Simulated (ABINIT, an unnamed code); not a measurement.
## Quasiparticle gap of BeTe (F-43m) in ABINIT

Aim: the G0W0 gap of BeTe (F-43m) on PBE, step by step.

Calculated with ABINIT 10.8.3; PBE and many-body steps on it, plane waves.

**The experiments to reproduce.**

- Gap 2.7 eV: absolute (indirect, Gamma to X) gap; bulk crystal (quoted from earlier experiment) (quoted in “The band structure of BeTe - a combined experimental and theoretical study”, 1997, arxiv:cond-mat/9712266).

- Gap 2.8 eV: absolute (indirect, Gamma to X) gap, second literature value; film (quoted from earlier experiment) (quoted in “The band structure of BeTe - a combined experimental and theoretical study”, 1997, arxiv:cond-mat/9712266).

**1. Set-up**

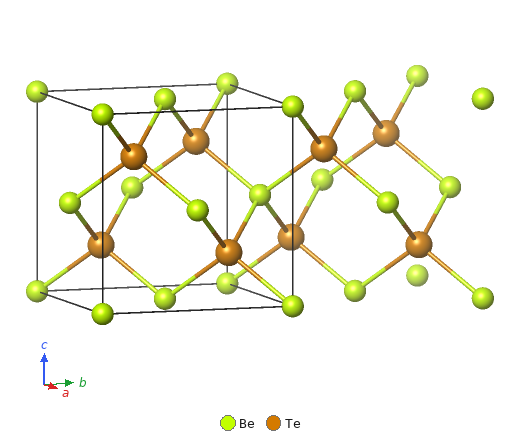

The starting structure, seen slightly off an axis (beryllium green, tellurium orange). 1×2×1 cells are drawn. This picture shows the conventional cell, with its axes. Bonds to atoms that aren't drawn are left out. Some periodic images of atoms are drawn too.

Coordinates:

```cif
data_structure
_symmetry_space_group_name_H-M 'F-43m'
_symmetry_Int_Tables_number 216
_cell_length_a 5.6629
_cell_length_b 5.6629
_cell_length_c 5.6629
_cell_angle_alpha 90.000
_cell_angle_beta 90.000
_cell_angle_gamma 90.000
_cell_volume 181.60
loop_
_atom_site_label
_atom_site_type_symbol
_atom_site_symmetry_multiplicity
_atom_site_Wyckoff_symbol
_atom_site_fract_x
_atom_site_fract_y
_atom_site_fract_z
_atom_site_occupancy
Be1 Be 4 a 0.00000 0.00000 0.00000 1
Te1 Te 4 c 0.25000 0.25000 0.25000 1
```

The cell and positions are those that the Materials Project relaxed with its own functionals (PBE, PBE+U or r2SCAN), kept fixed. Spin-orbit coupling is left out unless a step names it.

**2. Ground state**

This step: ABINIT 10.8.3; DFT, PBE, plane waves, norm-conserving pseudopotentials.

The ground-state density comes first.

run.abi reads:

```
acell 3*1.0 Angstrom
rprim 
  -0.000000000000 2.831458787600 2.831458787600
  2.831458787600 0.000000000000 2.831458787600
  2.831458787600 2.831458787600 0.000000000000
ntypat 2
znucl 4 52
natom 2
typat 1 2
xred 
  0.000000000000 0.000000000000 0.000000000000
  0.750000000000 0.750000000000 0.750000000000
pp_dirpath "pseudos"
pseudos "Be.upf, Te.upf"
ecut 49
ngkpt 6 6 6
nshiftk 1
shiftk 0 0 0
kptopt 1
chksymbreak 0
nband 19
occopt 1
tolvrs 1e-10
nstep 60
prtwf 0
optforces 0
optstress 0
indata_prefix "in"
outdata_prefix "out"
tmpdata_prefix "tmp"
```

Started as:

```
$ OMP_NUM_THREADS=1 mpirun -n 8 abinit run.abi > log
```

Numbers of over 12 decimals in the logs are rounded to 6 here.

The program printed:

```text
.Version 10.8.3 of ABINIT. v10.8.2 released Aug 2026.

 Symmetries : space group F-4 3 m (#216); Bravais cF (face-center cubic)
================================================================================
 Values of the parameters that define the memory need of the present run
     intxc =       0    ionmov =       0      iscf =       7    lmnmax =       8
     lnmax =       8     mgfft =      48  mpssoang =       4    mqgrid =    3001
     natom =       2  nloc_mem =       1    nspden =       1   nspinor =       1
    nsppol =       1      nsym =      24    n1xccc =    2501    ntypat =       2
    occopt =       1   xclevel =       2
-    mband =          19        mffmem =           1         mkmem =           2
       mpw =        5040          nfft =      110592          nkpt =          16
================================================================================
  Rough estimation (10% accuracy) of disk space for files :
================================================================================

--------------------------------------------------------------------------------
------------- Echo of variables that govern the present computation ------------
--------------------------------------------------------------------------------
 -outvars: echo values of preprocessed input variables --------
            acell      1.8897261259E+00  1.8897261259E+00  1.8897261259E+00 Bohr

      chksymbreak           0
             ecut      4.90000000E+01 Hartree
-          fftalg         312

              ixc     -101130
              kpt      0.00000000E+00  0.00000000E+00  0.00000000E+00
                       1.66666667E-01  0.00000000E+00  0.00000000E+00
                       3.33333333E-01  0.00000000E+00  0.00000000E+00
                       5.00000000E-01  0.00000000E+00  0.00000000E+00
                       1.66666667E-01  1.66666667E-01  0.00000000E+00
                       3.33333333E-01  1.66666667E-01  0.00000000E+00
                       5.00000000E-01  1.66666667E-01  0.00000000E+00
                      -3.33333333E-01  1.66666667E-01  0.00000000E+00
                      -1.66666667E-01  1.66666667E-01  0.00000000E+00
   [... 5 further rows ...]
                      -3.33333333E-01  3.33333333E-01  1.66666667E-01
                      -3.33333333E-01  5.00000000E-01  1.66666667E-01
         kptrlatt        6    0    0      0    6    0      0    0    6
          kptrlen      4.54020393E+01
P           mkmem           2
            natom           2
            nband          19
            ngfft          48      48      48
             nkpt          16
            nstep          60
             nsym          24
           ntypat           2
              occ      2.000000  2.000000  2.000000  2.000000  2.000000  2.000000
                       2.000000  2.000000  2.000000  2.000000  2.000000  2.000000
                       2.000000  2.000000  0.000000  0.000000  0.000000  0.000000
                       0.000000
        optforces           0
        optstress           0
            prtwf           0
            rprim     -0.0000000000E+00  2.8314587876E+00  2.8314587876E+00
[...]
spgroup         216

           tolvrs      1.00000000E-10

             xred      0.0000000000E+00  0.0000000000E+00  0.0000000000E+00
[...]
znucl        4.00000   52.00000

================================================================================

 chkinp: Checking input parameters for consistency.

================================================================================
== DATASET  1 ==================================================================
-   mpi_nproc: 8, omp_nthreads: 1 (-1 if OMP is not activated)

--- !DatasetInfo
iteration_state: {dtset: 1, }
dimensions: {natom: 2, nkpt: 16, mband: 19, nsppol: 1, nspinor: 1, nspden: 1, mpw: 5040, }
cutoff_energies: {ecut:  49.0, pawecutdg:  -1.0, }
electrons: {nelect:   2.80000000E+01, charge:   0.00000000E+00, occopt:   1.00000000E+00, tsmear:   1.00000000E-02, }

 Real(R)+Recip(G) space primitive vectors, cartesian coordinates (Bohr,Bohr^-1):
 R(1)=  0.0000000  5.3506816  5.3506816  G(1)= -0.0934460  0.0934460  0.0934460
 R(2)=  5.3506816  0.0000000  5.3506816  G(2)=  0.0934460 -0.0934460  0.0934460
 R(3)=  5.3506816  5.3506816  0.0000000  G(3)=  0.0934460  0.0934460 -0.0934460
 Unit cell volume ucvol=  3.0637783E+02 bohr^3
 Angles (23,13,12)=  6.00000000E+01  6.00000000E+01  6.00000000E+01 degrees

 getcut: wavevector=  0.0000  0.0000  0.0000  ngfft=  48  48  48
         ecut(hartree)=     49.000   => boxcut(ratio)=   2.01305

--- Pseudopotential description ------------------------------------------------
- Be Generated using ONCVPSP code by D. R. Hamann
-  4.00000   4.00000  171031                  znucl, zion, pspdat
12 -101130 1 -1 1358                          pspcod,pspxc,lmax,lloc,mmax
     nproj     2     2     0     0
  pspatm : epsatm=    2.91734590
         --- l  ekb(1:nproj) -->
[...]
pspatm: atomic psp has been read  and splines computed

- Te Generated using ONCVPSP code by D. R. Hamann
- 52.00000  24.00000  220131                  znucl, zion, pspdat
12 -101130 3 -1 1294                          pspcod,pspxc,lmax,lloc,mmax
     nproj     2     2     2     2
  pspatm : epsatm=   28.89495404
         --- l  ekb(1:nproj) -->
[...]
pspatm: atomic psp has been read  and splines computed

   8.90744399E+02                                ecore*ucvol(ha*bohr**3)
--------------------------------------------------------------------------------

_setup2: Arith. and geom. avg. npw (full set) are    5018.486    5018.469

================================================================================

--- !BeginCycle
iteration_state: {dtset: 1, }
solver: {iscf: 7, nstep: 60, nline: 4, wfoptalg: 0, }
tolerances: {tolvrs: 1.00E-10, }

     iter   Etot(hartree)      deltaE(h)  residm     vres2
 ETOT  1  -294.37835096563    -2.944E+02 7.076E-01 3.600E+01
 ETOT  2  -294.65997181578    -2.816E-01 4.030E-03 6.254E+00
 ETOT  3  -294.66162196420    -1.650E-03 6.312E-04 9.533E-01
 ETOT  4  -294.66168438812    -6.242E-05 2.313E-03 6.390E-02
 ETOT  5  -294.66168977458    -5.386E-06 2.634E-03 4.463E-03
 ETOT  6  -294.66169034908    -5.745E-07 1.368E-03 2.695E-04
 ETOT  7  -294.66169035639    -7.314E-09 3.646E-04 7.668E-06
 ETOT  8  -294.66169035691    -5.231E-10 1.054E-04 2.204E-07
 ETOT  9  -294.66169035693    -1.370E-11 2.487E-05 7.467E-09
 ETOT 10  -294.66169035691     1.137E-11 6.688E-06 1.043E-10
 ETOT 11  -294.66169035692    -4.263E-12 1.627E-06 1.214E-12

 At SCF step   11       vres2   =  1.21E-12 < tolvrs=  1.00E-10 =>converged.

--- !ResultsGS
iteration_state: {dtset: 1, }
comment   : Summary of ground state results
lattice_vectors:
- [ -0.0000000,   5.3506816,   5.3506816, ]
- [  5.3506816,   0.0000000,   5.3506816, ]
- [  5.3506816,   5.3506816,   0.0000000, ]
lattice_lengths: [   7.56701,    7.56701,    7.56701, ]
lattice_angles: [ 60.000,  60.000,  60.000, ] # degrees, (23, 13, 12)
lattice_volume:   3.0637783E+02
convergence: {deltae: -4.263E-12, res2:  1.214E-12, residm:  1.627E-06, diffor:  0.000E+00, }
etotal    :  -2.94661690E+02
entropy   :   0.00000000E+00
fermie    :   2.05900995E-01
cartesian_stress_tensor: null
pressure_GPa: null
xred      :
- [  0.0000E+00,   0.0000E+00,   0.0000E+00, Be]
- [  7.5000E-01,   7.5000E-01,   7.5000E-01, Te]
cartesian_forces: null
force_length_stats: {min: null, max: null, mean: null, }

 Integrated electronic density in atomic spheres:
 ------------------------------------------------
 Atom  Sphere_radius  Integrated_density
    1        2.00000          2.99167264
    2        2.00000         19.95039322
================================================================================

 ----iterations are completed or convergence reached----

 Mean square residual over all n,k,spin=   76.000E-10; max=  16.274E-07
 reduced coordinates (array xred) for    2 atoms
       0.000000000000      0.000000000000      0.000000000000
       0.750000000000      0.750000000000      0.750000000000
 rms dE/dt=  0.0000E+00; max dE/dt=  0.0000E+00; dE/dt below (all hartree)
    1       0.000000000000      0.000000000000      0.000000000000
    2       0.000000000000      0.000000000000      0.000000000000

 cartesian coordinates (angstrom) at end:
    1      0.000000     0.000000     0.000000
    2      4.247188     4.247188     4.247188
 length scales=  1.889726125908  1.889726125908  1.889726125908 bohr
              =  1.000000000000  1.000000000000  1.000000000000 angstroms
 prteigrs : about to open file out_EIG
 Fermi (or HOMO) energy (hartree) =   0.20590   Average Vxc (hartree)=  -0.35139
 Eigenvalues (hartree) for nkpt=  16  k points:
 kpt#   1, nband= 19, wtk=  0.00463, kpt=  0.0000  0.0000  0.0000 (reduced coord)
  -5.63307   -3.79667   -3.79667   -3.79667   -3.48280   -1.12451   -1.12451   -1.12451
  -1.12409   -1.12409   -0.24206    0.20590    0.20590    0.20590    0.33981    0.33981
   0.33981    0.34220    0.51083
 prteigrs : prtvol=0 or 1, do not print more k-points.

--- !EnergyTerms
iteration_state     : {dtset: 1, }
comment             : Components of total free energy in Hartree
kinetic             :  1.04172022173361E+02
hartree             :  1.05321181759416E+02
xc                  : -3.86892001531687E+01
Ewald energy        : -1.34011432758694E+02
psp_core            :  2.90733962845549E+00
local_psp           : -3.10561617645808E+02
non_local_psp       : -2.37999833604813E+01
total_energy        : -2.94661690356919E+02
total_energy_eV     : -8.01815306819577E+03
band_energy         : -5.20277443792163E+01

== END DATASET(S) ==============================================================
================================================================================

 -outvars: echo values of variables after computation  --------
           etotal     -2.9466169036E+02
            nband          19
             nkpt          16
          spgroup         216
 [... the other variables as echoed above ...]

 Calculation completed.
```

Run time: 15 s. Hardware: 8 MPI ranks of Arm Neoverse N1, shared host; peak memory 0.66 GiB.

Numbers from this step:

- total energy: -8018.1531 eV
- gap: 2.027 eV
- k of the valence top: 0, 0, 0
- k of the conduction bottom: 0.5, 0.5, 0
- least direct gap: 3.644 eV

The gap is indirect, with the least direct gap 1.62 eV higher.

(Part 1 of 3 ends here.)

[Paths, hosts, dates, memory and timing lines, banners, echoed tables and standing remarks are left out of the program output.]

[Logs are printed without paths, hosts, clocks, repeated set-up lines and the standing remarks that a program may print on its own settings, such as how far it seeks lower states.]

[Runs of the session that timed out or met a known fault of the program may be left out.]

[Hosts, paths, dates, database ids (printed as entryN), source tags and the programs' standing remarks are cut or masked in the printed files.]

[G0W0 gaps are taken among the corrected bands and points alone; a level outside them can change the order at an edge.]

[Where the unnamed code stands beside ABINIT at settings called matched, ABINIT's density can come from a denser mesh and the files from another edition; pairs whose starting gaps differed by over 0.03 eV were left out, so agreement reads better than it is.]
